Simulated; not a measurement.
# Gap against volume in R-3 (COD entry) BaTiB2O6, displaced supercell (120 atoms)

The cell holds 120 atoms: 12 Ba, 12 Ti, 24 B and 72 O. Cell: a = 10.084 Å, b = 10.084 Å, c = 16.952 Å, α = 90.0°, β = 90.0°, γ = 120.0°. It derives from BaTiB2O6 (R-3, COD entry), repeated 2×2×1. The starting structure: R-3 (COD entry) BaTiB2O6 (cell 5.021, 5.021, 16.38, 90, 90, 120), 2 x 2 x 1 conventional cells, xy shear strain -1 %; every coordinate displaced by a Gaussian of 0.03 Å.

Calculated with an electronic-structure code: Kohn-Sham DFT, PBE, PAW (set soft_2), plane waves; cutoff 420 eV, Γ point, fermi-dirac smearing of 0.025 eV. The relaxed cell was scaled evenly and the atoms were relaxed at each volume. The gap is that between the highest filled and the lowest empty Kohn-Sham level on the run's k-points.

```
volume (Å³/atom)  gap (eV)
          11.196               2.942
          11.693               2.818
          12.067               2.696
          12.440               2.553
          12.813                   ?
          13.186               2.273
```

**Question.** Fit a straight line in ln V to the rows given and interpolate to the withheld row.

**Working.**

A volume deformation potential makes the spacing linear in u = ln(V/V0), with V0 = 12.440 Å³ the relaxed volume; v is the spacing.

| u = ln(V/V0) | v (eV) |
| --- | --- |
| -0.105359 | 2.9423 |
| -0.0618759 | 2.8179 |
| -0.0304598 | 2.6963 |
| 0 | 2.5531 |
| 0.0582687 | 2.2732 |

With n = 5: mean u = -0.0278853, mean v = 2.65656, Σ(u − ū)² = 0.015364, Σ(u − ū)(v − v̄) = -0.063637. Slope b = -0.063637 / 0.015364 = -4.1419; intercept a = v̄ − b ū = 2.5411.

At the withheld volume u = 0.02956, and v = a + b u.

Prediction at 12.813: 2.419 eV. The run gave 2.415 eV, so the fit is high by 0.0034 eV (0.14 % of the value).

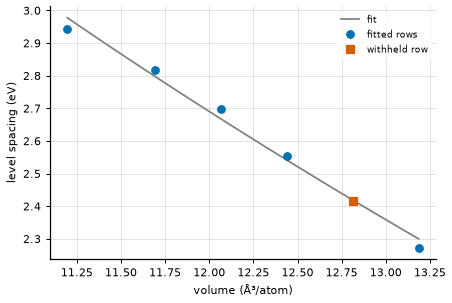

The fit, the rows that it rests on and the withheld row.

The slope, -4.14 eV, says that the spacing narrows on expansion. Among the rows given, the largest miss of the fit is at 11.196, by 0.035 eV (5.3 % of the range of the table).

Limits: The table spans 16 % in volume, wide for a linear law. Semilocal functionals tend to put gaps under measured ones. Only the Γ point is sampled. Atoms move by up to 0.6 Å in these relaxations, so the structure changes along the series. The mesh needn't hold the band edges. Spin–orbit coupling is left out, which matters for the levels of the heavy elements.

Wall times in the study that this comes from, which may hold more runs than are used here (PBE, BaTiB2O6, 120 atoms, k-mesh 1×1×1, cutoff 420 eV), all on 4 threads of AMD EPYC 9R45 (Zen 5), shared host:

| run | runs | wall time |
| --- | --- | --- |
| SCF and DOS | 1 | 13 s |
| relaxation of atoms | 5 | 28 s to 2.7 min each |

[Logs are printed without paths, hosts, clocks, repeated set-up lines and the standing remarks that a program may print on its own settings, such as how far it seeks lower states.]

[Hosts, paths, dates, database ids (printed as entryN), source tags and the programs' standing remarks are cut or masked in the printed files.]
